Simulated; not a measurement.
**CH6BGaO2 (charge +1): single-point calculation**

- system: CH6BGaO2, charge +1, multiplicity 2
- method: UKS BHLYP-d3bjatm/x2c-TZVPPall

Some settings of this run were made unusual or wrong on purpose. The geometry comes from this level: PBE0-D4/def2-TZVP. Figures and captions count atoms from 1; the log counts them from 0 in places.

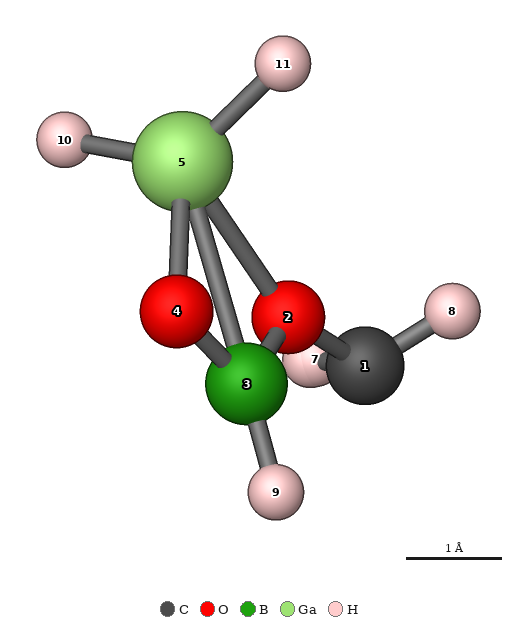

The structure (ball-and-stick view, seen at an oblique angle; atoms are numbered from 1 in the order of the input). Sticks mark near contacts.

Input
```yaml
crystal:
  periodic: [false, false, false]
  atoms:
    - {symbol: C, position_ang: [-1.559673, -0.268328, 0.440723]}
    - {symbol: O, position_ang: [-0.210008, -0.034629, 0.090440]}
    - {symbol: B, position_ang: [0.881363, 0.067087, 0.984645]}
    - {symbol: O, position_ang: [2.013460, 0.282098, 0.338649]}
    - {symbol: Ga, position_ang: [1.334923, 0.301300, -1.420211]}
    - {symbol: H, position_ang: [-2.175446, 0.611437, 0.089255]}
    - {symbol: H, position_ang: [-2.175446, 0.561437, 0.089255]}
    - {symbol: H, position_ang: [-1.901185, -1.194704, -0.024595]}
    - {symbol: H, position_ang: [0.696390, -0.042056, 2.162849]}
    - {symbol: H, position_ang: [1.079042, 1.728340, -1.997910]}
    - {symbol: H, position_ang: [1.493055, -1.047510, -2.189198]}
basis:
  gaussian: {orbitals: x2c-TZVPPall}
total_charge: 1
magnetization: {spin_polarized: true, initial_magnetization: 1}
hamiltonian: {xc: {name: BHLYP}, dispersion: d3bjatm}
output: {forces: true}
```

Machine: 4 threads of Arm Neoverse V1, 23 GiB of memory available, shared host.

Command:
```bash
dft run in.yaml --threads 4 --pin off --events-out ev --progress --plain --max-ram 10444MiB
```

What the program printed
```
Functional definition: BHLYP
  name "BHLYP"
  cite "Becke, J. Chem. Phys. 98, 1372 (1993) doi:10.1063/1.464304"
  cite "Becke, Phys. Rev. A 38, 3098 (1988) doi:10.1103/PhysRevA.38.3098"
  cite "Lee, Yang & Parr, Phys. Rev. B 37, 785 (1988) doi:10.1103/PhysRevB.37.785"
  parameter a = 0.5
  exchange = (1 - a)*b88_x + a*exact_x
  correlation = lyp_c
1585 factors; their error is unknown
mean field evaluation 1: about -58529.6201 eV, gradient 6.3e1 eV
mean field evaluation 2: about -58500.0683 eV, gradient 1.0e2 eV
mean field evaluation 4: about -58542.3681 eV, gradient 1.9e1 eV
mean field evaluation 8: about -58546.5350 eV, gradient 1.7e0 eV
mean field evaluation 16: about -58546.9319 eV, gradient 4.7e-3 eV
a density is far from that of the atoms, so the factors are made again for it
1571 factors; integrals over basis functions are off by at most 1.6e-3 eV
mean field -58546.93302976 eV, -2151.5601043071 hartree, gradient 1.4e-5 eV, S^2 0.754112; 0 other end points of the search recorded, 0 dependent functions left out
the calculation of the forces begins
reference -58546.93322209 eV, -2151.5601113752 hartree; 32, 31 occupied and 224, 225 virtual orbitals, 1571 factors
Total energy: -58547.21260384 eV, -2151.5703784653 hartree
Relativity: scalar
Atom 0 at    -1.559673    -0.268328     0.440723 Å, force     8.215859    -4.106328    -0.294267 eV/Å
Atom 1 at    -0.210008    -0.034629     0.090440 Å, force    -7.594508    -0.195005     0.894550 eV/Å
Atom 2 at     0.881363     0.067087     0.984645 Å, force     3.654689     0.550464     1.943907 eV/Å
Atom 3 at     2.013460     0.282098     0.338649 Å, force    -2.398923    -0.430360     0.308677 eV/Å
Atom 4 at     1.334923     0.301300    -1.420211 Å, force     1.781880     0.341570    -1.744634 eV/Å
Atom 5 at    -2.175446     0.611437     0.089255 Å, force    -1.148084  5736.673445     0.392182 eV/Å
Atom 6 at    -2.175446     0.561437     0.089255 Å, force    -0.872432 -5733.415086    -2.058201 eV/Å
Atom 7 at    -1.901185    -1.194704    -0.024595 Å, force    -1.055899     0.657729     0.423614 eV/Å
Atom 8 at     0.696390    -0.042056     2.162849 Å, force    -0.150433     0.018279    -0.586693 eV/Å
Atom 9 at     1.079042     1.728340    -1.997910 Å, force    -0.179617    -0.341319     0.343130 eV/Å
Atom 10 at     1.493055    -1.047510    -2.189198 Å, force    -0.252532     0.246612     0.377734 eV/Å
Dipole moment:    -2.334329    -0.221892     0.480722 e Å
```

Outcome

```json
{"quantity": "outcome", "value": "converged"}
{"quantity": "total energy", "value": "−58547.2126 eV"}
{"quantity": "mean-field energy", "value": "−58546.9332 eV"}
{"quantity": "dispersion energy", "value": "−0.2794 eV"}
{"quantity": "⟨S²⟩", "value": "0.754"}
{"quantity": "SCF solution under orbital rotations", "value": "stable"}
{"quantity": "largest force (length of the vector)", "value": "5736.674 eV/Å"}
{"quantity": "wall time", "value": "19 s (CPU time 71 s)"}
{"quantity": "peak memory", "value": "0.99 GiB"}
```

What went wrong

This input holds a deliberate fault: two atoms are placed far too close. The program still converged, but the numbers can't be taken as results for the intended system.
